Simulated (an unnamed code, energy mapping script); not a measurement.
# EuZnGe: exchange couplings from total energies

Wanted: the magnetic order of EuZnGe, its couplings and an estimate of its ordering temperature, by PBEsol+U with a computed U.

Calculated with the unnamed code; PBEsol with U on Eu f by linear response, ortho-atomic projectors; plane waves, U on orthogonalised atomic orbitals unless named otherwise, collinear spin, no spin–orbit coupling.

### 1. Set-up

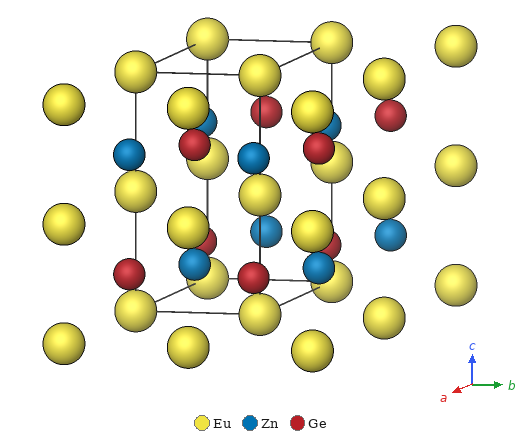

The cell as given, from a free direction (europium yellow, zinc blue, germanium red). 2×2×1 cells are drawn. Some periodic images of atoms are drawn too.

The cell comes from a database of computed structures, and need not be the one that the compound takes in experiment.

With a computed U no number in the result is fitted to experiment, though U carries the errors of its own one-shot run.

### 2. The Hubbard U from the response of the shell

A small shift of the shell's potential moves charge, once with all else frozen (χ₀) and once with the crystal screening it (χ); U is the difference of their inverses, taken as matrices. The response is summed over a mesh of wavevectors, so that a shifted site feels less of its own images.

input.yaml

```yaml
crystal:
  lattice:
    - [-4.28010825, 0.0, 0.0]
    - [0.0, 7.41336495, 0.0]
    - [2.140054125, -3.706682475, -8.66232078]
  atoms:
    - { symbol: Eu, position: [0.75, 0.75, 0.5], spin: 7.0 }
    - { symbol: Eu, position: [0.25, 0.25, 0.5], spin: -7.0 }
    - { symbol: Eu, position: [0.0, 0.0, 0.0], spin: 7.0 }
    - { symbol: Eu, position: [0.5, 0.5, 0.0], spin: -7.0 }
    - { symbol: Zn, position: [0.125, 0.791666666, 0.25] }
    - { symbol: Zn, position: [0.625, 0.291666667, 0.25] }
    - { symbol: Zn, position: [0.875, 0.208333334, 0.75] }
    - { symbol: Zn, position: [0.375, 0.708333333, 0.75] }
    - { symbol: Ge, position: [0.375, 0.041666667, 0.75] }
    - { symbol: Ge, position: [0.875, 0.541666667, 0.75] }
    - { symbol: Ge, position: [0.625, 0.958333333, 0.25] }
    - { symbol: Ge, position: [0.125, 0.458333333, 0.25] }
magnetization:
  spin_polarized: true
kpoints:
  mp_grid: { grid: [8, 4, 8] }
hamiltonian:
  xc: pbesol
  hubbard:
    sites: [{ species: Eu, l: f, u_eff: linear-response }]
    projectors: ortho-atomic
    lr: { qmesh: [2, 1, 2], qmesh_shift: [0.5, 0.5, 0.5] }
scf:
  occupations: { method: fermi_dirac, width: 0.1 }
output:
  eigenvalues: true
```

Started as:

```console
$ dft run input.yaml --threads 8 --pin off --max-ram 61440MiB --backend cuda --events-out ev --progress --plain --runs-dir out --max-vram 78GiB
```

Numbers of over 12 decimals in the logs are rounded to 6 here.

Log:

```text
Engine: dft, aarch64-unknown-linux-gnu
Pseudopotentials: kind: paw
Pseudopotential: Eu, paw, valence charge 17, recommended cutoff 420 eV (normal), Eu.paw
Pseudopotential: Zn, paw, valence charge 12, recommended cutoff 420 eV (normal), Zn.paw
Pseudopotential: Ge, paw, valence charge 14, recommended cutoff 420 eV (normal), Ge.paw
Functional definition: PBEsol
  exchange = pbesol_x
  correlation = pbesol_c
davidson cushion auto → off  (block headroom 34 ≥ Hubbard manifold empty extent 16; pin scf.eigensolver.cushion to override)
LR-U cycle 1: input U_eff = [0.000, 0.000, 0.000, 0.000] eV
[...]
Crystal: 12 atoms, lattice volume = 274.855 Å³
Basis set: ecut = 420 eV, 5343 PW (Γ)
Bands: 120, of which v1, the nominal top of the filled ones, is band 86 counted from 1 (85 counted from 0)
Symmetry: 4 space group operations
Space group: Imm2 (ITA 44), of the structure as read, at distance tolerance 6.5e-5 Å
Magnetic group: BNS 44.234 (UNI 332), of the structure as read, at distance tolerance 6.5e-5 Å
k-points: 55 of 256 (time reversal used)
Non-local potential: Eu, projectors of the file, l = 0: 3, l = 1: 2, l = 2: 2, l = 3: 3
Non-local potential: Zn, projectors of the file, l = 0: 2, l = 1: 2, l = 2: 3, l = 3: 1
Non-local potential: Ge, projectors of the file, l = 0: 2, l = 1: 2, l = 2: 3, l = 3: 1
PAW form: soft (Blöchl's): semilocal exchange-correlation on the pseudo side does not see the compensation charge
PAW frozen core: Eu, regenerated for the run's functional, and the local potential with it (the file was generated under x = pbe(κ = 0.804, μ = 0.219515), c = pbe(β = 0.066725))
PAW frozen core: Zn, regenerated for the run's functional, and the local potential with it (the file was generated under x = pbe(κ = 0.804, μ = 0.219515), c = pbe(β = 0.066725))
PAW frozen core: Ge, regenerated for the run's functional, and the local potential with it (the file was generated under x = pbe(κ = 0.804, μ = 0.219515), c = pbe(β = 0.066725))
PAW one-centre angular grid: Eu, 590 points (default); XC on 64 Gauss nodes
PAW one-centre angular grid: Zn, 590 points (default); XC on 64 Gauss nodes
PAW one-centre angular grid: Ge, 590 points (default); XC on 64 Gauss nodes
Initial density: superposition of atomic densities (chi_scale 0.1, normalization cell)
Starting moments: Σ|m| = 28 μB on 4 of 12 sites
Starting magnetic order: antiferromagnet; a translation exchanges its spin sublattices: spin-degenerate at every k-point
Initial wavefunctions: pseudopotential atomic-orbital guess
[...]
Functional: x = pbesol(κ = 0.804, μ = 0.123457), c = pbesol(β = 0.046)
the translation (0.5, 0.5, 0) carries every atom to within crystal.symmetry.tolerance of an atom of its element with the starting moment reversed, but both spin channels are solved: the dense algebra is the device's
iter 1 solved again at ethr=1.02e-2 eV; its pass at ethr=1.00e-1 eV (dr2=1.76e1 eV) is discarded
SCF iter   1: F=—  HF=-64796.537793 eV  |F-HF|=—  |Δ(HF+E_count)|=         —  Δρ=2.19e-1 (↑2.19e-1 ↓2.19e-1)  dr2=1.76e1  dr2_m=1.17e2  M=-0.000 μB ∫|m|=29.503 μB  β_m=1.00  ethr=1.02e-2  ⟨swp⟩=3.2  Hψ=60265  notcnv=0
preconditioner: auto → Kerker (q_TF=auto, 2.523 Å⁻¹)  [metal: Δε(μ)=0.016 eV  Ē_g=13.325 eV  σ=0.100 eV  W_gap=0.04  n_scr=76 (ndim 8)  ℏωp=28.7 eV  f_vac=0.000  D(μ)=2.95/eV (n_scr^D=10)]
spin=Collinear: Kerker preconditioning applied to the charge; magnetization (m = ρ↑ − ρ↓) channel mixes plain (no charge-response kernel on spin).
SCF iter   2: F=—  HF=-64769.065344 eV  |F-HF|=—  |Δ(HF+E_count)|=    2.75e1  Δρ=2.11e-2 (↑2.11e-2 ↓2.11e-2)  dr2=2.28e0  dr2_m=7.28e-1  M=0.001 μB ∫|m|=28.142 μB  β_m=1.00  ethr=1.02e-2  ⟨swp⟩=5.3  Hψ=34845  notcnv=0  defer=23
[...]
SCF iter   6: F=—  HF=-64800.553838 eV  |F-HF|=—  |Δ(HF+E_count)|=    2.57e0  Δρ=5.31e-3 (↑3.40e-3 ↓5.31e-3)  dr2=5.31e-2  dr2_m=3.36e-2  M=0.065 μB ∫|m|=27.700 μB  β_m=0.30  ethr=2.62e-5  ⟨swp⟩=7.1  Hψ=63068  notcnv=0  defer=32
[...]
SCF 1 converged in 34 iterations: F = -64802.730413 eV  dr2 = 1.45e-12
[...]
SCF 2 converged in 18 iterations: F = -64800.881196 eV  dr2 = 4.87e-8
SCF converged after 18 iterations
[...]
--- Band table (eV; the first three rows and the last of 110) ---
  k-point 0 ↑: bands = ["-29.6000", "-29.5983", "-26.4864", "-26.4840", "-13.2487", "-13.2484", "-13.2469", "-13.2469", "-13.2462", "-13.2454", "-13.2441", "-13.2429", "-13.2146", "-13.2143", "-13.2129", "-13.2128", "-13.2125", "-13.2118", "-13.2116", "-13.2107", "-13.2106", "-13.2104", "-13.2079", "-13.2071", "-8.5989", "-8.5325", "-8.5275", "-8.5210", "-8.4610", "-8.4552", "-6.3372", "-6.2301", "-6.2229", "-6.2171" [...]
  k-point 1 ↑: bands = ["-29.6000", "-29.5983", "-26.4864", "-26.4840", "-13.2487", "-13.2483", "-13.2469", "-13.2469", "-13.2463", "-13.2454", "-13.2441", "-13.2429", "-13.2148", "-13.2141", "-13.2129", "-13.2129", "-13.2124", "-13.2118", "-13.2116", "-13.2107", "-13.2106", "-13.2104", "-13.2079", "-13.2071", "-8.5976", "-8.5341", "-8.5262", "-8.5220", "-8.4613", "-8.4549", "-6.3354", "-6.2322", "-6.2231", "-6.2169" [...]
  k-point 2 ↑: bands = ["-29.6000", "-29.5984", "-26.4864", "-26.4841", "-13.2488", "-13.2482", "-13.2469", "-13.2469", "-13.2463", "-13.2455", "-13.2441", "-13.2429", "-13.2151", "-13.2138", "-13.2131", "-13.2129", "-13.2123", "-13.2118", "-13.2116", "-13.2107", "-13.2106", "-13.2104", "-13.2079", "-13.2071", "-8.5943", "-8.5365", "-8.5266", "-8.5224", "-8.4617", "-8.4545", "-6.3309", "-6.2356", "-6.2275", "-6.2144" [...]
  k-point 54 ↓: bands = ["-29.5965", "-29.5950", "-26.4814", "-26.4792", "-13.2489", "-13.2488", "-13.2483", "-13.2477", "-13.2441", "-13.2441", "-13.2436", "-13.2425", "-13.2150", "-13.2142", "-13.2136", "-13.2136", "-13.2132", "-13.2126", "-13.2118", "-13.2113", "-13.2087", "-13.2078", "-13.2078", "-13.2063", "-8.5916", "-8.5772", "-8.5661", "-8.5181", "-8.5090", "-8.5049", "-6.3167", "-6.2922", "-6.2834", "-6.2134 [...]
Occupation matrices written to <dir>
```

Elapsed: 3.9 min, on 1 × NVIDIA GB200 with 8 threads of Arm Neoverse V2, shared host; peak memory 31 GiB.

The column dr2 measures how far the density is from self-consistency, as an energy; F and HF (Harris–Foulkes) agree once it is small.

Bare and screened response, and U:

```csv
site,electrons,χ₀ (1/eV),χ (1/eV),U (eV)
Eu1 and 1 alike,6.736,-1.613,-0.1329,6.90
Eu2 and 1 alike,6.736,-1.613,-0.1329,6.90
```

For Eu1 the on-site elements alone give 1/χ₀ − 1/χ = 6.90 eV, the inverses of the full matrices 6.90 eV, and the program reports 6.90 eV. The state, moments and gap printed next belong to the closing SCF at this U.

The mean over each element's sites is typed into the runs below, where the first set of runs used U = 6 eV on Eu f, ortho-atomic projectors.

### 3. Parallel start in cell A (12 atoms)

Each cell gets its own parallel run on the same mesh, so that most of the mesh error cancels in the differences.

input.yaml

```yaml
crystal:
  lattice:
    - [-4.28010825, 0.0, 0.0]
    - [0.0, 7.41336495, 0.0]
    - [2.140054125, -3.706682475, -8.66232078]
  atoms:
    - { symbol: Eu, position: [0.75, 0.75, 0.5], spin: 7.0 }
    - { symbol: Eu, position: [0.25, 0.25, 0.5], spin: 7.0 }
    - { symbol: Eu, position: [0.0, 0.0, 0.0], spin: 7.0 }
    - { symbol: Eu, position: [0.5, 0.5, 0.0], spin: 7.0 }
    - { symbol: Zn, position: [0.125, 0.791666666, 0.25] }
    - { symbol: Zn, position: [0.625, 0.291666667, 0.25] }
    - { symbol: Zn, position: [0.875, 0.208333334, 0.75] }
    - { symbol: Zn, position: [0.375, 0.708333333, 0.75] }
    - { symbol: Ge, position: [0.375, 0.041666667, 0.75] }
    - { symbol: Ge, position: [0.875, 0.541666667, 0.75] }
    - { symbol: Ge, position: [0.625, 0.958333333, 0.25] }
    - { symbol: Ge, position: [0.125, 0.458333333, 0.25] }
magnetization:
  spin_polarized: true
kpoints:
  mp_grid: { grid: [11, 11, 11] }
hamiltonian:
  xc: pbesol
  hubbard:
    sites:
      - { species: Eu, l: f, u_eff: 6.9 }
      - { site: 0, l: f, u_eff: 6.9, starting_ns: [{ spin: up, occupation_matrix: eu1_major }, { spin: down, occupation_matrix: eu1_minor }] }
      - { site: 1, l: f, u_eff: 6.9, starting_ns: [{ spin: up, occupation_matrix: eu1_major }, { spin: down, occupation_matrix: eu1_minor }] }
      - { site: 2, l: f, u_eff: 6.9, starting_ns: [{ spin: up, occupation_matrix: eu2_major }, { spin: down, occupation_matrix: eu2_minor }] }
      - { site: 3, l: f, u_eff: 6.9, starting_ns: [{ spin: up, occupation_matrix: eu2_major }, { spin: down, occupation_matrix: eu2_minor }] }
    projectors: ortho-atomic
    occupation_matrices:
      eu1_major:
        matrix:
          - [0.993, 0.0, 0.0, 0.0, 0.0, 0.0, -0.001]
          - [0.0, 0.994, 0.0, 0.0, -0.001, 0.0, 0.0]
          - [0.0, 0.0, 0.994, -0.001, 0.0, 0.0, 0.0]
          - [0.0, 0.0, -0.001, 0.991, 0.0, 0.0, 0.0]
          - [0.0, -0.001, 0.0, 0.0, 0.991, 0.0, 0.0]
          - [0.0, 0.0, 0.0, 0.0, 0.0, 0.996, 0.0]
          - [-0.001, 0.0, 0.0, 0.0, 0.0, 0.0, 0.992]
      eu1_minor:
        matrix:
          - [0.001, 0.0, 0.0, 0.0, 0.0, 0.0, 0.0]
          - [0.0, 0.001, 0.0, 0.0, 0.0, 0.0, 0.0]
          - [0.0, 0.0, 0.001, 0.0, 0.0, 0.0, 0.0]
          - [0.0, 0.0, 0.0, 0.002, 0.0, 0.0, 0.0]
          - [0.0, 0.0, 0.0, 0.0, 0.002, 0.0, 0.0]
          - [0.0, 0.0, 0.0, 0.0, 0.0, 0.001, 0.0]
          - [0.0, 0.0, 0.0, 0.0, 0.0, 0.0, 0.001]
      eu2_major:
        matrix:
          - [0.993, 0.0, 0.0, 0.0, 0.0, 0.0, 0.001]
          - [0.0, 0.994, 0.0, 0.0, 0.001, 0.0, 0.0]
          - [0.0, 0.0, 0.994, 0.001, 0.0, 0.0, 0.0]
          - [0.0, 0.0, 0.001, 0.991, 0.0, 0.0, 0.0]
          - [0.0, 0.001, 0.0, 0.0, 0.991, 0.0, 0.0]
          - [0.0, 0.0, 0.0, 0.0, 0.0, 0.996, 0.0]
          - [0.001, 0.0, 0.0, 0.0, 0.0, 0.0, 0.992]
      eu2_minor:
        matrix:
          - [0.001, 0.0, 0.0, 0.0, 0.0, 0.0, 0.0]
          - [0.0, 0.001, 0.0, 0.0, 0.0, 0.0, 0.0]
          - [0.0, 0.0, 0.001, 0.0, 0.0, 0.0, 0.0]
          - [0.0, 0.0, 0.0, 0.002, 0.0, 0.0, 0.0]
          - [0.0, 0.0, 0.0, 0.0, 0.002, 0.0, 0.0]
          - [0.0, 0.0, 0.0, 0.0, 0.0, 0.001, 0.0]
          - [0.0, 0.0, 0.0, 0.0, 0.0, 0.0, 0.001]
scf:
  occupations: { method: fermi_dirac, width: 0.1 }
output:
  eigenvalues: true
```

Log:

```text
[...]
Crystal: 12 atoms, lattice volume = 274.855 Å³
Basis set: ecut = 420 eV, 5343 PW (Γ)
Bands: 120, of which v1, the nominal top of the filled ones, is band 86 counted from 1 (85 counted from 0)
Symmetry: 16 space group operations
[...]
k-points: 216 of 1331
[...]
Starting moments: Σ|m| = 28 μB on 4 of 12 sites
[...]
SCF iter   1: F=—  HF=-64795.951727 eV  |F-HF|=—  |Δ(HF+E_count)|=         —  Δρ=2.51e-1 (↑2.51e-1 ↓1.88e-1)  dr2=1.79e1  dr2_m=1.19e2  M=29.075 μB ∫|m|=29.828 μB  β_m=1.00  ethr=3.10e-3  ⟨swp⟩=6.0  Hψ=199550  notcnv=0  defer=77
[...]
SCF iter   2: F=—  HF=-64767.215804 eV  |F-HF|=—  |Δ(HF+E_count)|=    2.87e1  Δρ=4.70e-2 (↑4.70e-2 ↓2.06e-2)  dr2=4.73e0  dr2_m=2.36e0  M=28.314 μB ∫|m|=29.122 μB  β_m=1.00  ethr=3.10e-3  ⟨swp⟩=3.6  Hψ=131653  notcnv=0  defer=5201
[...]
SCF iter  12: F=—  HF=-64800.865826 eV  |F-HF|=—  |Δ(HF+E_count)|=   2.81e-2  Δρ=2.21e-4 (↑2.21e-4 ↓2.00e-4)  dr2=5.00e-6  dr2_m=1.10e-4  M=28.261 μB ∫|m|=28.794 μB  β_m=0.30  ethr=1.21e-7  ⟨swp⟩=2.4  Hψ=86787  notcnv=0  defer=5289
[...]
spin-set hold released at iteration 12 (settled: charge residual and site-moment steps within their bounds): the magnetisation degrees of freedom join the quasi-Newton model from the next iteration; the mixer history was flushed
SCF iter  13: F=—  HF=-64800.880410 eV  |F-HF|=—  |Δ(HF+E_count)|=   1.46e-2  Δρ=2.16e-4 (↑1.75e-4 ↓2.16e-4)  dr2=1.19e-5  dr2_m=9.43e-5  M=28.261 μB ∫|m|=28.794 μB  β_m=0.65  ethr=2.91e-9  ⟨swp⟩=3.5  Hψ=133172  notcnv=0  defer=5289
SCF iter  14: F=—  HF=-64800.894937 eV  |F-HF|=—  |Δ(HF+E_count)|=   1.45e-2  Δρ=2.97e-4 (↑2.97e-4 ↓8.60e-5)  dr2=9.63e-5  dr2_m=9.18e-5  M=28.260 μB ∫|m|=28.791 μB  β_m=0.58  ethr=2.91e-9  ⟨swp⟩=4.0  Hψ=139804  notcnv=0  defer=5289
[...]
SCF 1 converged in 18 iterations: F = -64800.894897 eV  dr2 = 5.51e-8
[...]
SCF converged after 18 iterations
[...]
--- Band table (eV; the first three rows and the last of 432) ---
[...]
Occupation matrices written to <dir>
```

The job ended after 23 s (1 × NVIDIA GB200 with 8 threads; peak memory 3.7 GiB).

Spin moment in the sphere by atom:

```
atom  spin moment in the sphere (μB)
 Eu1                            6.93
 Eu2                            6.93
 Eu3                            6.93
 Eu4                            6.93
 Zn5                            0.00
 Zn6                            0.00
 Zn7                            0.00
 Zn8                            0.00
 Ge9                           -0.04
Ge10                           -0.04
Ge11                           -0.04
Ge12                           -0.04
```

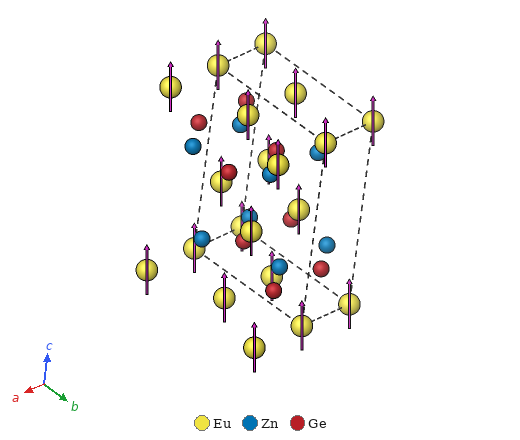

Spin moment in the sphere as arrows, the longest 6.93 μB. Up and down stand for the sign. Arrows give size and sign along the axis of quantisation, drawn up and down the page. 2×1×1 cells are drawn. Some periodic images of atoms are drawn too.

The run ends ferromagnetic.

### 4. Compensated +−+− start in cell A (12 atoms)

This order reverses 4 of the 6 neighbours at 4.28 Å, 1 of the 2 neighbours at 4.33 Å and 6 of the 12 neighbours at 6.09 Å, counted for an average magnetic atom.

input.yaml, as its differences from that of step 3:

```diff
@@ -7,5 +7,5 @@
     - { symbol: Eu, position: [0.75, 0.75, 0.5], spin: 7.0 }
-    - { symbol: Eu, position: [0.25, 0.25, 0.5], spin: 7.0 }
+    - { symbol: Eu, position: [0.25, 0.25, 0.5], spin: -7.0 }
     - { symbol: Eu, position: [0.0, 0.0, 0.0], spin: 7.0 }
-    - { symbol: Eu, position: [0.5, 0.5, 0.0], spin: 7.0 }
+    - { symbol: Eu, position: [0.5, 0.5, 0.0], spin: -7.0 }
     - { symbol: Zn, position: [0.125, 0.791666666, 0.25] }
@@ -28,5 +28,5 @@
       - { site: 0, l: f, u_eff: 6.9, starting_ns: [{ spin: up, occupation_matrix: eu1_major }, { spin: down, occupation_matrix: eu1_minor }] }
-      - { site: 1, l: f, u_eff: 6.9, starting_ns: [{ spin: up, occupation_matrix: eu1_major }, { spin: down, occupation_matrix: eu1_minor }] }
+      - { site: 1, l: f, u_eff: 6.9, starting_ns: [{ spin: up, occupation_matrix: eu1_minor }, { spin: down, occupation_matrix: eu1_major }] }
       - { site: 2, l: f, u_eff: 6.9, starting_ns: [{ spin: up, occupation_matrix: eu2_major }, { spin: down, occupation_matrix: eu2_minor }] }
-      - { site: 3, l: f, u_eff: 6.9, starting_ns: [{ spin: up, occupation_matrix: eu2_major }, { spin: down, occupation_matrix: eu2_minor }] }
+      - { site: 3, l: f, u_eff: 6.9, starting_ns: [{ spin: up, occupation_matrix: eu2_minor }, { spin: down, occupation_matrix: eu2_major }] }
     projectors: ortho-atomic
```

Log:

```text
[...]
Crystal: 12 atoms, lattice volume = 274.855 Å³
Basis set: ecut = 420 eV, 5343 PW (Γ)
Bands: 120, of which v1, the nominal top of the filled ones, is band 86 counted from 1 (85 counted from 0)
Symmetry: 4 space group operations
[...]
k-points: 216 of 1331 (time reversal used)
[...]
Starting moments: Σ|m| = 28 μB on 4 of 12 sites
[...]
SCF iter   1: F=—  HF=-64796.233766 eV  |F-HF|=—  |Δ(HF+E_count)|=         —  Δρ=2.22e-1 (↑2.22e-1 ↓2.22e-1)  dr2=1.80e1  dr2_m=1.19e2  M=-0.000 μB ∫|m|=29.734 μB  β_m=1.00  ethr=3.10e-3  ⟨swp⟩=6.0  Hψ=210563  notcnv=0  defer=301
[...]
SCF iter   2: F=—  HF=-64767.184293 eV  |F-HF|=—  |Δ(HF+E_count)|=    2.90e1  Δρ=3.62e-2 (↑3.62e-2 ↓3.62e-2)  dr2=4.74e0  dr2_m=2.35e0  M=0.000 μB ∫|m|=29.067 μB  β_m=1.00  ethr=3.10e-3  ⟨swp⟩=3.0  Hψ=145194  notcnv=0  defer=8622
[...]
SCF iter  12: F=—  HF=-64800.851326 eV  |F-HF|=—  |Δ(HF+E_count)|=   2.81e-2  Δρ=2.01e-4 (↑2.01e-4 ↓2.01e-4)  dr2=6.04e-6  dr2_m=9.97e-5  M=0.000 μB ∫|m|=28.601 μB  β_m=0.30  ethr=9.18e-8  ⟨swp⟩=2.5  Hψ=80647  notcnv=0  defer=9063
[...]
SCF 1 converged in 18 iterations: F = -64800.880589 eV  dr2 = 4.88e-8
[...]
SCF converged after 18 iterations
[...]
--- Band table (eV; the first three rows and the last of 432) ---
[...]
Occupation matrices written to <dir>
```

It took 23 s on 1 × NVIDIA GB200 with 8 threads; peak memory 3.6 GiB; 2.2 min of CPU time.

Spin moment in the sphere by atom:

```
atom  spin moment in the sphere (μB)
 Eu1                            6.94
 Eu2                           -6.94
 Eu3                            6.94
 Eu4                           -6.94
 Zn5                            0.00
 Zn6                            0.00
 Zn7                           -0.01
 Zn8                            0.01
 Ge9                           -0.01
Ge10                            0.01
Ge11                            0.00
Ge12                            0.00
```

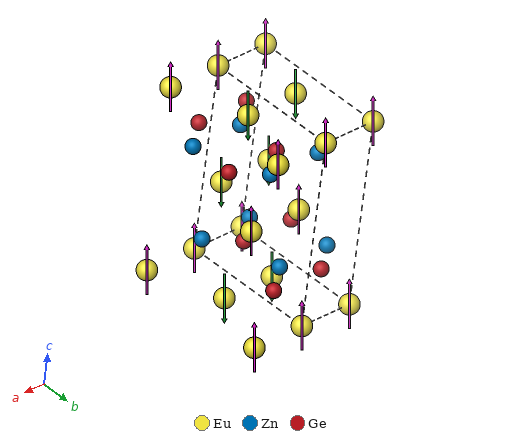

Spin moment in the sphere as arrows, the longest 6.94 μB. Up and down stand for the sign. Arrows give size and sign along the axis of quantisation, drawn up and down the page. The two directions have two colours. 2×1×1 cells are drawn. Some periodic images of atoms are drawn too.

The run ends antiferromagnetic, 3.25 meV a magnetic atom above the parallel order of its cell (energies taken at zero occupation width, not the printed F).

(Part 1 of 3 ends here.)

[Logs and program files are shortened in this print: banners, set-up blocks, solver, clock and traceback lines can be left out without a mark of their own.]

[Logs are printed without paths, hosts, clocks, repeated set-up lines and the standing remarks that a program may print on its own settings, such as how far it seeks lower states.]

[Hosts, paths, dates, database ids (printed as entryN), source tags and the programs' standing remarks are cut or masked in the printed files.]

[Where a cell is said to come from a database of computed structures, the database is the Materials Project.]
